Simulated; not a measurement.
# Zr_Al in AlN (P6_3mc), charge −1

One charge state (−1) of a substitutional impurity in AlN (P6_3mc), run in a cell of 72 host atoms with 1 Al taken out and 1 Zr put in.

Main program and level: unnamed code; plane-wave PAW DFT, r2SCAN; relaxation and single points of a defect supercell at fixed charge in a uniform background.

### 1. Starting point

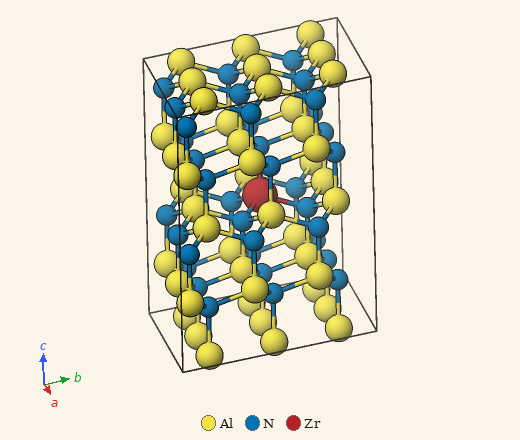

Start, viewed slightly off an axis; aluminium yellow, nitrogen blue, zirconium red. Some periodic images of atoms are drawn too.

The cell holds 72 atoms: 35 Al, 36 N and 1 Zr. Its edges and angles: a = 9.320 Å, b = 9.320 Å, c = 9.956 Å, α = 90.0°, β = 90.0°, γ = 120.0°. It derives from AlN (space group P6_3mc). Nearest the centre at fractional (0.444, 0.556, 0.500): Zr34 at 0.00 Å, N11 at 1.89 Å, N43 at 1.89 Å, N35 at 1.89 Å, N40 at 1.90 Å, Al9 at 3.07 Å, Al13 at 3.07 Å, Al41 at 3.07 Å. The cell carries charge −1.

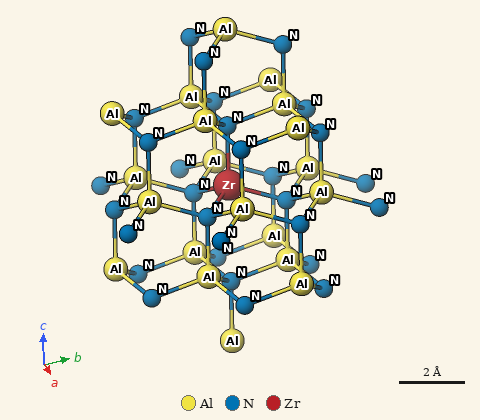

The atoms within 5 Å of the centre.

Structure file:

```xyz
72
Lattice="9.3196 0.0000 0.0000 -4.6598 8.0710 0.0000 0.0000 0.0000 9.9565" Properties=species:S:1:pos:R:3 pbc="T T T"
Al    1.5533    0.8968    2.4852
Al    0.0000    1.7936    4.9743
N     1.5533    0.8968    4.3848
N     0.0000    1.7936    1.8957
Al    1.5533    0.8968    7.4634
Al    0.0000    1.7936    9.9525
N     1.5533    0.8968    9.3631
N     0.0000    1.7936    6.8739
Al    0.0000    3.5871    2.4852
Al   -1.5533    4.4839    4.9743
N     0.0000    3.5871    4.3848
N    -1.5533    4.4839    1.8957
Al    0.0000    3.5871    7.4634
Al   -1.5533    4.4839    9.9525
N     0.0000    3.5871    9.3631
N    -1.5533    4.4839    6.8739
Al   -1.5533    6.2774    2.4852
Al   -3.1065    7.1742    4.9743
N    -1.5533    6.2774    4.3848
N    -3.1065    7.1742    1.8957
Al   -1.5533    6.2774    7.4634
Al   -3.1065    7.1742    9.9525
N    -1.5533    6.2774    9.3631
N    -3.1065    7.1742    6.8739
Al    4.6598    0.8968    2.4852
Al    3.1065    1.7936    4.9743
N     4.6598    0.8968    4.3848
N     3.1065    1.7936    1.8957
Al    4.6598    0.8968    7.4634
Al    3.1065    1.7936    9.9525
N     4.6598    0.8968    9.3631
N     3.1065    1.7936    6.8739
Al    3.1065    3.5871    2.4852
Zr    1.5533    4.4839    4.9743
N     3.1065    3.5871    4.3848
N     1.5533    4.4839    1.8957
Al    3.1065    3.5871    7.4634
Al    1.5533    4.4839    9.9525
N     3.1065    3.5871    9.3631
N     1.5533    4.4839    6.8739
Al    1.5533    6.2774    2.4852
Al    0.0000    7.1742    4.9743
N     1.5533    6.2774    4.3848
N     0.0000    7.1742    1.8957
Al    1.5533    6.2774    7.4634
Al    0.0000    7.1742    9.9525
N     1.5533    6.2774    9.3631
N     0.0000    7.1742    6.8739
Al    7.7663    0.8968    2.4852
Al    6.2130    1.7936    4.9743
N     7.7663    0.8968    4.3848
N     6.2130    1.7936    1.8957
Al    7.7663    0.8968    7.4634
Al    6.2130    1.7936    9.9525
N     7.7663    0.8968    9.3631
N     6.2130    1.7936    6.8739
Al    6.2130    3.5871    2.4852
Al    4.6598    4.4839    4.9743
N     6.2130    3.5871    4.3848
N     4.6598    4.4839    1.8957
Al    6.2130    3.5871    7.4634
Al    4.6598    4.4839    9.9525
N     6.2130    3.5871    9.3631
N     4.6598    4.4839    6.8739
Al    4.6598    6.2774    2.4852
Al    3.1065    7.1742    4.9743
N     4.6598    6.2774    4.3848
N     3.1065    7.1742    1.8957
Al    4.6598    6.2774    7.4634
Al    3.1065    7.1742    9.9525
N     4.6598    6.2774    9.3631
N     3.1065    7.1742    6.8739
```

Known beforehand: the electronic dielectric constant, (4.49, 4.49, 4.72), and the static one, (8.15, 8.15, 9.65), computed on the host (DFPT, PBEsol, on the r2SCAN cell), and a cell off the functional's own equilibrium shifts the ionic part.

The cell's shortest repeat is 9.3 Å.

The total moment is held at 2 μB.

### 2. Relaxing the atoms, r2SCAN

Each atom starts 0.05 Å or so off its site in a random direction: a symmetric start keeps its symmetry, and would miss off-centre moves and Jahn–Teller distortions. Forces are taken at one point at (¼, ¼, ¼). The cell holds 1 electron more than the neutral one, with a uniform background that keeps it neutral on the whole. The moment is locked at 2 μB to get this spin state; other moments, where tried, are runs of their own.

qm1_M2.relax/input.yaml reads:

```yaml
crystal:
  lattice:
    - [3.10652185, 3.0e-08, 0.0]
    - [-1.55326095, 2.69032682, 0.0]
    - [0.0, 0.0, 4.97823886]
  atoms:
    - { symbol: Al, position: [0.66666667, 0.33333333, 0.49920333] }
    - { symbol: Al, position: [0.33333333, 0.66666667, 0.99920333] }
    - { symbol: "N", position: [0.66666667, 0.33333333, 0.88079667] }
    - { symbol: "N", position: [0.33333333, 0.66666667, 0.38079667] }
  supercell: [3, 3, 2]
  defects: [{ substitution: { at: 33, symbol: Zr } }]
total_charge: -1
basis:
  ecutwfc: 500
  xc_grid: 2
hamiltonian:
  xc: r2scan
  pseudopotentials: { kind: paw, paw: { folder: soft_1 } }
kpoints:
  mp_grid: { grid: [1, 1, 1], shift: [0.25, 0.25, 0.25] }
magnetization:
  spin_polarized: true
  initial_magnetization: 2
  spin_locking: { lock_magnetization: hard }
scf:
  occupations: { method: fixed }
  max_iter: 80
output:
  forces: true
  charged_corrections: { epsilon: [4.49, 4.49, 4.72], static_epsilon: [8.15, 8.15, 9.65] }
relax:
  f_tol: 0.02
  max_steps: 80
  random_displacement: { amplitude: 0.05, seed: 5468 }
checkpoint:
  write: "../qm1_M2.relax.run"
  compress: false
  write_wavefunctions: true
  write_every: 100000
```

Started as:

```sh
> dft run input.yaml --threads 4 --pin off --max-ram 7536MiB --backend cpu --events-out ev --progress --plain --runs-dir out
```

Numbers of over 12 decimals in the logs are rounded to 6 here.

Output:

```text
[... repeated set-up lines and file paths are left out, and long positions are rounded to six places ...]
Warning: This run holds its total moment fixed (magnetization.spin_locking.lock_magnetization: hard) and mixes its density by anderson or broyden (scf.mixing.algorithm, typed or taken by auto). [...]
Engine: dft, aarch64-unknown-linux-gnu
Pseudopotentials: kind: paw
Pseudopotential: Al, paw, valence charge 3, recommended cutoff 500 eV (meta_gga), soft_1/Al.paw
Pseudopotential: N, paw, valence charge 5, recommended cutoff 500 eV (meta_gga), soft_1/N.paw
Pseudopotential: Zr, paw, valence charge 12, recommended cutoff 500 eV (meta_gga), soft_1/Zr.paw
Functional definition: r2SCAN
  parameter k0 = 0.174
  parameter k1 = 0.065
  parameter a1 = 4.9479
  exchange = r2scan_x(k0 = k0, k1 = k1, a1 = a1)
  correlation = r2scan_c
Crystal: 72 atoms, lattice volume = 748.907 Å³
Basis set: ecut = 500 eV, 18913 PW (Γ), exchange–correlation on 144×144×150 points (8 copies of the dense FFT grid, shifted against one another)
Bands: 222, of which v1, the nominal top of the filled ones, is band 149 counted from 1 (148 counted from 0)
Symmetry: 1 space group operations
k-points: 1
Non-local potential: Al, projectors of the file, l = 0: 2, l = 1: 2, l = 2: 1
Non-local potential: N, projectors of the file, l = 0: 2, l = 1: 2, l = 2: 1
Non-local potential: Zr, projectors of the file, l = 0: 3, l = 1: 2, l = 2: 2, l = 3: 1
PAW form: soft (Blöchl's): semilocal exchange-correlation on the pseudo side does not see the compensation charge
PAW frozen core: Al, regenerated for the run's functional (the file was generated under x = pbe(κ = 0.804, μ = 0.219515), c = pbe(β = 0.066725))
PAW frozen core: N, regenerated for the run's functional (the file was generated under x = pbe(κ = 0.804, μ = 0.219515), c = pbe(β = 0.066725))
PAW frozen core: Zr, regenerated for the run's functional (the file was generated under x = pbe(κ = 0.804, μ = 0.219515), c = pbe(β = 0.066725))
PAW one-centre angular grid: Al, 302 points (default); XC on 160 Gauss nodes
PAW one-centre angular grid: N, 302 points (default); XC on 160 Gauss nodes
PAW one-centre angular grid: Zr, 590 points (default); XC on 160 Gauss nodes
Initial density: superposition of atomic densities (chi_scale 0.1, normalization cell, long waves kept (reshape's long-wave potential 0.30 eV rms))
Starting moments: Σ|m| = 2 μB on 72 of 72 sites
Initial wavefunctions: pseudopotential atomic-orbital guess
Functional: x = r2scan, c = r2scan; τ floored in thin density (d = 2e-4 eV/Å³)
SCF iter   1: F=—  HF=-37099.941379 eV  |F-HF|=—  |Δ(HF+E_count)|=         —  Δρ=6.77e-2 (↑6.77e-2 ↓6.56e-2)  dr2=1.83e2  dr2_τ=5.02e0  dr2_m=6.38e-1  M=2.000 μB ∫|m|=2.023 μB  β_m=1.20  ethr=3.10e-3  ⟨swp⟩=4.0  Hψ=1431  notcnv=0  defer=137
preconditioner: auto → Resta (q_TF=auto, 2.340 Å⁻¹)  ε∞=3.4  [insulator: Δε(μ)=0.861 eV  Ē_g=14.978 eV  n_scr=162 (ndim 8)  ℏωp=23.1 eV  f_vac=0.000  ε∞_Penn≈3.4]
spin=Collinear: Resta preconditioning applied to the charge; magnetization (m = ρ↑ − ρ↓) channel mixes plain (no charge-response kernel on spin).
SCF iter   2: F=—  HF=-37064.982005 eV  |F-HF|=—  |Δ(HF+E_count)|=    3.50e1  Δρ=3.59e-2 (↑3.48e-2 ↓3.59e-2)  dr2=5.43e1  dr2_τ=3.55e-1  dr2_m=3.78e-2  M=2.000 μB ∫|m|=2.090 μB  β_m=1.20  ethr=3.10e-3  ⟨swp⟩=3.0  Hψ=774  notcnv=0  defer=138  κ⁻¹=1.0e0(r=1)
SCF iter   3: F=—  HF=-37059.506244 eV  |F-HF|=—  |Δ(HF+E_count)|=    5.48e0  Δρ=1.94e-2 (↑1.94e-2 ↓1.75e-2)  dr2=6.38e0  dr2_τ=1.22e-1  dr2_m=2.21e-1  M=2.000 μB ∫|m|=2.129 μB  β_m=1.20  ethr=3.10e-3  ⟨swp⟩=3.5  Hψ=942  notcnv=0  defer=135  κ⁻¹=9.7e-2(r=2)
SCF iter   4: F=—  HF=-37060.404243 eV  |F-HF|=—  |Δ(HF+E_count)|=   8.98e-1  Δρ=1.37e-2 (↑1.37e-2 ↓1.35e-2)  dr2=3.54e0  dr2_τ=3.76e-2  dr2_m=8.26e-3  M=2.000 μB ∫|m|=2.134 μB  β_m=1.20  ethr=2.14e-3  ⟨swp⟩=2.5  Hψ=695  notcnv=0  defer=137  κ⁻¹=8.3e-3(r=3)
SCF iter   5: F=—  HF=-37060.636703 eV  |F-HF|=—  |Δ(HF+E_count)|=   2.32e-1  Δρ=5.73e-3 (↑5.73e-3 ↓5.68e-3)  dr2=7.65e-1  dr2_τ=1.10e-2  dr2_m=1.10e-2  M=2.000 μB ∫|m|=2.217 μB  β_m=1.20  ethr=1.19e-3  ⟨swp⟩=3.0  Hψ=713  notcnv=0  defer=138  κ⁻¹=2.2e-3(r=4)
SCF iter   6: F=—  HF=-37060.705444 eV  |F-HF|=—  |Δ(HF+E_count)|=   6.87e-2  Δρ=3.24e-3 (↑3.24e-3 ↓3.16e-3)  dr2=3.49e-1  dr2_τ=3.47e-3  dr2_m=4.13e-3  M=2.000 μB ∫|m|=2.176 μB  β_m=1.20  ethr=2.57e-4  ⟨swp⟩=2.5  Hψ=401  notcnv=0  defer=141  κ⁻¹=8.3e-4(r=5)
SCF iter   7: F=—  HF=-37060.718079 eV  |F-HF|=—  |Δ(HF+E_count)|=   1.26e-2  Δρ=1.27e-3 (↑1.23e-3 ↓1.27e-3)  dr2=5.15e-2  dr2_τ=4.35e-4  dr2_m=1.97e-3  M=2.000 μB ∫|m|=2.147 μB  β_m=1.20  ethr=1.17e-4  ⟨swp⟩=3.5  Hψ=700  notcnv=0  defer=142  κ⁻¹=2.2e-4(r=6)
SCF iter   8: F=—  HF=-37060.723114 eV  |F-HF|=—  |Δ(HF+E_count)|=   5.04e-3  Δρ=6.46e-4 (↑6.06e-4 ↓6.46e-4)  dr2=1.63e-2  dr2_τ=1.01e-4  dr2_m=2.52e-4  M=2.000 μB ∫|m|=2.156 μB  β_m=1.20  ethr=1.73e-5  ⟨swp⟩=3.5  Hψ=694  notcnv=0  defer=142  κ⁻¹=1.2e-4(r=7)
SCF iter   9: F=—  HF=-37060.723989 eV  |F-HF|=—  |Δ(HF+E_count)|=   8.75e-4  Δρ=4.00e-4 (↑4.00e-4 ↓3.96e-4)  dr2=6.19e-3  dr2_τ=4.56e-5  dr2_m=4.53e-5  M=2.000 μB ∫|m|=2.159 μB  β_m=1.20  ethr=5.48e-6  ⟨swp⟩=3.0  Hψ=618  notcnv=0  defer=142  κ⁻¹=2.1e-5(r=8)
SCF iter  10: F=—  HF=-37060.723866 eV  |F-HF|=—  |Δ(HF+E_count)|=   1.23e-4  Δρ=1.86e-4 (↑1.59e-4 ↓1.86e-4)  dr2=8.22e-4  dr2_τ=9.17e-6  dr2_m=2.07e-5  M=2.000 μB ∫|m|=2.159 μB  β_m=1.20  ethr=2.08e-6  ⟨swp⟩=2.0  Hψ=746  notcnv=0  defer=142  κ⁻¹=1.1e-5(r=8)
SCF iter  11: F=—  HF=-37060.724188 eV  |F-HF|=—  |Δ(HF+E_count)|=   3.22e-4  Δρ=1.11e-4 (↑1.11e-4 ↓9.83e-5)  dr2=3.28e-4  dr2_τ=2.33e-6  dr2_m=5.36e-6  M=2.000 μB ∫|m|=2.159 μB  β_m=1.20  ethr=2.76e-7  ⟨swp⟩=2.5  Hψ=612  notcnv=0  defer=142  κ⁻¹=3.1e-5(r=8)
SCF iter  12: F=—  HF=-37060.724249 eV  |F-HF|=—  |Δ(HF+E_count)|=   6.11e-5  Δρ=6.00e-5 (↑6.00e-5 ↓5.25e-5)  dr2=9.12e-5  dr2_τ=6.45e-7  dr2_m=1.16e-6  M=2.000 μB ∫|m|=2.158 μB  β_m=1.20  ethr=1.10e-7  ⟨swp⟩=2.5  Hψ=690  notcnv=0  defer=142  κ⁻¹=1.3e-5(r=8)
SCF iter  13: F=—  HF=-37060.724290 eV  |F-HF|=—  |Δ(HF+E_count)|=   4.14e-5  Δρ=3.04e-5 (↑3.04e-5 ↓1.99e-5)  dr2=1.95e-5  dr2_τ=1.54e-7  dr2_m=1.14e-6  M=2.000 μB ∫|m|=2.158 μB  β_m=1.20  ethr=3.06e-8  ⟨swp⟩=2.5  Hψ=610  notcnv=0  defer=142  κ⁻¹=1.8e-5(r=8)
SCF iter  14: F=—  HF=-37060.724301 eV  |F-HF|=—  |Δ(HF+E_count)|=   1.03e-5  Δρ=2.86e-5 (↑2.86e-5 ↓1.70e-5)  dr2=2.07e-5  dr2_τ=1.16e-7  dr2_m=7.22e-7  M=2.000 μB ∫|m|=2.158 μB  β_m=1.20  ethr=3.36e-9  ⟨swp⟩=4.0  Hψ=1051  notcnv=0  κ⁻¹=3.2e-6(r=8)
[...]
relax step   7: F+E_penalty+E_count = -37066.13823268 eV  Δ(F+E_penalty+E_count) = +1.157e-1 eV  max|allowed force component| = 9.940e-1 eV/Å  Δτ_max = 0.0924 Å  (9 SCF iters, dr2 threshold 1.19e-5 eV, rejected (line search))
relax step   8: F+E_penalty+E_count = -37066.26780846 eV  Δ(F+E_penalty+E_count) = -1.389e-2 eV  max|allowed force component| = 7.916e-2 eV/Å  Δτ_max = 0.0280 Å  (13 SCF iters, accepted)
relax step   9: F+E_penalty+E_count = -37066.25776744 eV  Δ(F+E_penalty+E_count) = +1.004e-2 eV  max|allowed force component| = 3.439e-1 eV/Å  Δτ_max = 0.0297 Å  (10 SCF iters, dr2 threshold 1.01e-6 eV, rejected (line search))
relax step  10: F+E_penalty+E_count = -37066.26882244 eV  Δ(F+E_penalty+E_count) = -1.014e-3 eV  max|allowed force component| = 5.215e-2 eV/Å  Δτ_max = 0.0111 Å  (11 SCF iters, accepted)
relax step  11: F+E_penalty+E_count = -37066.26925141 eV  Δ(F+E_penalty+E_count) = -4.290e-4 eV  max|allowed force component| = 1.268e-2 eV/Å  Δτ_max = 0.0028 Å  (8 SCF iters, dr2 threshold 4.38e-7 eV, accepted)
iter 1 solved again at ethr=1.08e-11 eV; its pass at ethr=3.10e-3 eV (dr2=3.21e-8 eV) is discarded
SCF iter   1: F=—  HF=-37066.269251 eV  |F-HF|=—  |Δ(HF+E_count)|=         —  Δρ=1.08e-6 (↑1.08e-6 ↓1.02e-6)  dr2=3.22e-8  dr2_τ=2.18e-10  dr2_m=2.86e-10  M=2.000 μB ∫|m|=2.126 μB  β_m=1.20  ethr=1.08e-11  ⟨swp⟩=1.0  Hψ=1022  notcnv=0  defer=130
SCF iter   2: F=-37066.269251 eV  HF=-37066.269251 eV  |F-HF|=2.69e-10  |Δ(HF+E_count)|=   1.90e-9  Δρ=7.79e-7 (↑7.79e-7 ↓7.50e-7)  dr2=1.74e-8  dr2_τ=1.07e-10  dr2_m=2.44e-11  M=2.000 μB ∫|m|=2.126 μB  ethr=1.08e-11  ⟨swp⟩=3.0  Hψ=898  notcnv=0
SCF 12 converged in 2 iterations: F = -37066.269251 eV  dr2 = 1.74e-8
relax step  12: F+E_penalty+E_count = -37066.26925142 eV  Δ(F+E_penalty+E_count) = -4.671e-9 eV  max|allowed force component| = 1.268e-2 eV/Å  Δτ_max = 0.0000 Å  (2 SCF iters, accepted)
NSCF: frozen V_eff on 1 k-points
the band table was solved once a step of the walk had ended and its energy, with any forces and stress, was formed, with the checks that follow a solve (2370 applications of the Hamiltonian). They found nothing against the state; [...]
iter 1 solved again at ethr=5.81e-12 eV; its pass at ethr=3.10e-3 eV (dr2=1.73e-8 eV) is discarded
SCF iter   1: F=—  HF=-37066.269251 eV  |F-HF|=—  |Δ(HF+E_count)|=         —  Δρ=7.79e-7 (↑7.79e-7 ↓7.49e-7)  dr2=1.73e-8  dr2_τ=1.07e-10  dr2_m=2.48e-11  M=2.000 μB ∫|m|=2.126 μB  β_m=1.20  ethr=5.81e-12  ⟨swp⟩=1.0  Hψ=1238  notcnv=0
SCF iter   2: F=-37066.269251 eV  HF=-37066.269251 eV  |F-HF|=9.60e-10  |Δ(HF+E_count)|=   1.27e-9  Δρ=5.70e-7 (↑5.68e-7 ↓5.70e-7)  dr2=9.34e-9  dr2_τ=6.09e-11  dr2_m=2.77e-12  M=2.000 μB ∫|m|=2.126 μB  ethr=5.81e-12  ⟨swp⟩=2.0  Hψ=750  notcnv=0
SCF 13 converged in 2 iterations: F = -37066.269251 eV  dr2 = 9.34e-9
NSCF: frozen V_eff on 1 k-points
the band table was solved once a step of the walk had ended and its energy, with any forces and stress, was formed, with the checks that follow a solve (1579 applications of the Hamiltonian). They found nothing against the state; [...]
SCF converged after 2 iterations
Stability not checked: this state was not tested for a lower state beside it, because the mixer in use, unlike msr1, does not test its closes by its own steps (another_mixer; see scf.mixing.algorithm and scf.lower_state_search)
Magnetization: 2.0000 μB (150.0000 up, 148.0000 down)
Absolute magnetization: 2.1325 μB (∫|ρ↑−ρ↓|, with the PAW one-centre terms)
Spin contamination: 0.0083 ħ² per cell (⟨S²⟩ above its minimum at these occupations)
Per-site moments (μB) at R_I (Å): [(0.00039159, 0.776198), (0.00704, 0.765557), (0.010434, 0.776810), [... 69 left out ...]
Free energy (F): -37066.269251 eV
Harris-Foulkes:  -37066.269251 eV  (|F-HF|=9.60e-10)
Internal energy: -37066.269251 eV  (E = F + TS)
E sigma→0 (E₀):  -37066.269251 eV
Fermi energy:    11.262384 (↑ 11.262384, ↓ 7.209836) eV
--- Per-component energies (eV) ---
  E_band       = 328.489442
  E_kinetic    = 6007.007640
  E_local      = -8457.252936  (includes V_loc(G=0)·N_el)
  E_nonlocal   = 1641.560216
  E_hartree    = 3159.106055
  E_xc         = -3595.826126
  E_vxc        = -4436.595358  (∫ρ·V_xc dr)
  E_paw        = -24289.391147  (= ΣΔE_a)
  E_vpaw       = -982.680618  (= ΣTr[D̂ρ^β])
  E_aug_tail   = 0.000290  (compensation charges beyond the density's cutoff)
  E_vtau       = 238.237319  (kinetic-family band-sum trace: ∫τ·v_τ [+ j·A + Jᵃ·Aᵃ] dr)
  E_ewald      = -11528.140386
  E_core_change = -3.332858  (= ΣΔE_core)
  E_smearing   = -0.000000  (= −TS)
  E_closure    = 0.000000  (closes the sum)
  E_deformation_potential = -17.596855  (in the stress; not in F)
  Σ components = -37066.269251   (vs F -37066.269251, Δ=0.00e0)
--- Forces (eV/Å), atoms counted from 1 ---
  atom   1  Al    -0.00113123    -0.00014390    -0.00176338
  atom   2  Al    -0.00039014    -0.00232735     0.00281489
  [... 6 atoms left out ...]
  atom   9  Al    -0.00336043     0.00114639     0.00128675
  [... 1 atom left out ...]
  atom  11  N      0.00219458     0.00806094     0.00121977
  [... 1 atom left out ...]
  atom  13  Al     0.00354136     0.00014101     0.00145928
  [... 20 atoms left out ...]
  atom  34  Zr    -0.00136807     0.00625376     0.00352963
  atom  35  N      0.00581375     0.00687830    -0.00002290
  [... 1 atom left out ...]
  atom  37  Al    -0.00408873    -0.00187681    -0.00492902
  [... 2 atoms left out ...]
  atom  40  N     -0.00370693    -0.00212768     0.00176136
  atom  41  Al    -0.00370051     0.00432550     0.00332975
  [... 1 atom left out ...]
  atom  43  N      0.00388680     0.00507333     0.00365071
  [... 1 atom left out ...]
  atom  45  Al    -0.00204303    -0.00279611    -0.00717806
  [... 27 atoms left out ...]
  max |Σ_I F_I| component: 7.06e-3 eV/Å
--- Charged-cell corrections in eV (Makov–Payne, q = -1.000 e, ε = [8.150, 8.150, 9.650]) ---
  F (periodic)     = -37066.269251  (uncorrected; the corrections below are reported, never added to it)
  E_corr1          = +0.262777  (monopole, q²α_M/2ε̄L, of the cell on which ε is isotropic)
  F Makov-Payne    = -37066.006474  (F + E_corr1; no measured alignment; for a localised charge, not one spread in a band: unchecked)
  no potential alignment in this run, which stands beside a crystal: run the host's input off dft write-host-input, and read the two finished runs by dft place-levels (neither reads a slab, a wire or a sheet, whose cell leaves a vacuum)
--- Band table (eV) ---
  k-point 0 ↑: bands = ["-40.1575", "-17.8874", "-17.8400", "-17.7734", [... 214 left out ...] "18.0804", "18.2386", "18.2550", "18.3058"]
  k-point 0 ↓: bands = ["-39.6246", "-17.3702", "-17.2997", "-16.9053", [... 214 left out ...] "18.1245", "18.2887", "18.3463", "18.4470"]
--- Relaxed structure (12 steps of the walk, 9 accepted, 0 SCFs on fresh bases) ---
  F+E_penalty+E_count = -37066.26925142 eV   max|allowed force component| = 1.268e-2 eV/Å
  atoms:
    - { symbol: Al, position: [0.221738, 0.110437, 0.249359] }
    - { symbol: Al, position: [0.112574, 0.223772, 0.502551] }
    [... 6 atoms left out ...]
    - { symbol: Al, position: [0.212350, 0.439149, 0.235432] }
    [... 1 atom left out ...]
    - { symbol: N, position: [0.184567, 0.425545, 0.417337] }
    [... 1 atom left out ...]
    - { symbol: Al, position: [0.229170, 0.447459, 0.745909] }
    [... 20 atoms left out ...]
    - { symbol: Zr, position: [0.429867, 0.547817, 0.481633] }
    - { symbol: N, position: [0.568929, 0.431474, 0.433701] }
    [... 1 atom left out ...]
    - { symbol: Al, position: [0.557989, 0.444064, 0.754657] }
    [... 2 atoms left out ...]
    - { symbol: N, position: [0.454619, 0.559560, 0.712690] }
    - { symbol: Al, position: [0.559241, 0.784492, 0.245932] }
    [... 1 atom left out ...]
    - { symbol: N, position: [0.568850, 0.803931, 0.432875] }
    [... 1 atom left out ...]
    - { symbol: Al, position: [0.557779, 0.779030, 0.754262] }
    [... 27 atoms left out ...]
```

It took 5.9 min on 4 threads of Arm Neoverse V2, shared host; peak memory 2.8 GiB.

(Part 1 of 2 ends here.)

[Logs are printed without paths, hosts, clocks, repeated set-up lines and the standing remarks that a program may print on its own settings, such as how far it seeks lower states.]

[Hosts, paths, dates, database ids (printed as entryN), source tags and the programs' standing remarks are cut or masked in the printed files.]

[A defect's name tells the site on which it was built; relaxed atoms can leave that site.]

[For some hosts the program warned that the k-mesh of the response run may be too coarse for force constants and the static dielectric constant; such warnings are not shown here.]
